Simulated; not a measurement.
## Electronic structure of NdSb in real space

Input

```
crystal:
  lattice:
    - [0.0, 3.169, 3.169]
    - [3.169, 0.0, 3.169]
    - [3.169, 3.169, 0.0]
  atoms:
    - { symbol: Nd, position: [0.0, 0.0, 0.0], spin: 3.0 }
    - { symbol: Sb, position: [0.5, 0.5, 0.5] }
hamiltonian:
  xc: { exchange: pbesol, correlation: pbesol, exx: { coeff: 0.25 } }
  pseudopotentials: { kind: paw }
magnetization:
  spin_polarized: true
kpoints:
  mp_grid: { grid: [4, 4, 4] }
scf:
  occupations: { method: fermi_dirac, width: 0.05 }
output:
  forces: true
  stress: true
  write_density: true
  write_potential: true
  elf: true
  volumetric_format: npy
relax:
  f_tol: 0.01
  max_steps: 40
  cell: { stress_tol: 0.05 }
```

Run with:

```sh
dft run input.yaml --threads 2 --pin off --max-ram 5632MiB --backend cpu --events-out ev --progress --plain --runs-dir out
```

Below, planes, directions and counts refer to the conventional cell (a = 6.33 Å, b = 6.33 Å, c = 6.33 Å, α = 90.00°, β = 90.00°, γ = 90.00°).

The fields are those of the relaxed geometry.

Space group Fm-3m; the SCF solution may not be the lowest one; no Hubbard U on the f states and no spin–orbit coupling; spin-polarised.

Level of theory: Kohn-Sham DFT of a periodic cell, PBEsol0, built-in PAW.

The density is the valence pseudo-density of a PAW calculation; it isn't the true density close to the nuclei.

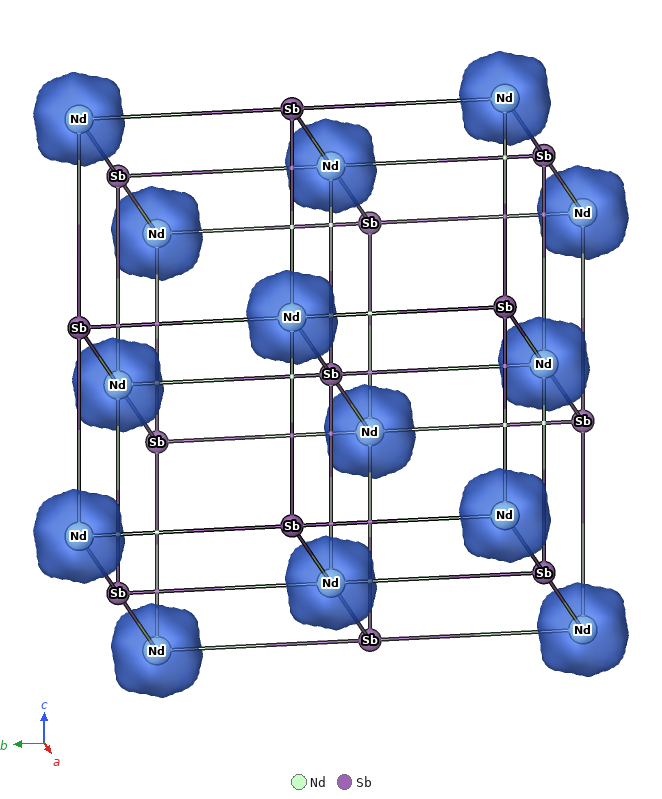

Figure 1. Isosurface of the spin density at +0.6 e/Å³ (blue), seen at an oblique angle. Sticks mark near contacts.

**Where is the spin, and how is it ordered?**

The spin density sits on Nd: +3.1 μB (×4) in one cell of 8 atoms: parallel moments, as they must be, since the calculation's own cell holds one magnetic site. The cell of the calculation (2 atoms) carries 3.1 μB of net spin moment.

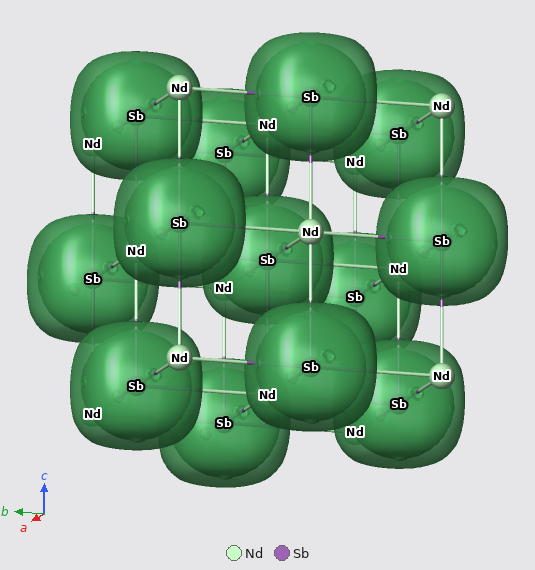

Figure 2. Isosurface of the ELF at 0.6 (green), seen at an oblique angle. Core shells and regions of very low density are left out. Sticks mark near contacts.

**Where are the electrons localised?**

The ELF exceeds this value in four regions wrapped around Sb (the valence shell of each), counted in one cell of 8 atoms. Any copies at cell faces, edges or corners count once. Along the contacts the grid gives the following. Nd–Sb (3.16 Å): the ELF peaks at about 0.60 in the valence shell of Sb, 1.3 Å from its nucleus, and drops to about 0.20 between the two atoms.

Cost: the PBEsol0 cell relaxation behind this (2 atoms in its input) needed 1.9 min (wall time) on 2 threads of Arm Neoverse V1, with a peak memory of 0.94 GiB. The host was shared with other jobs. The program was a development build.
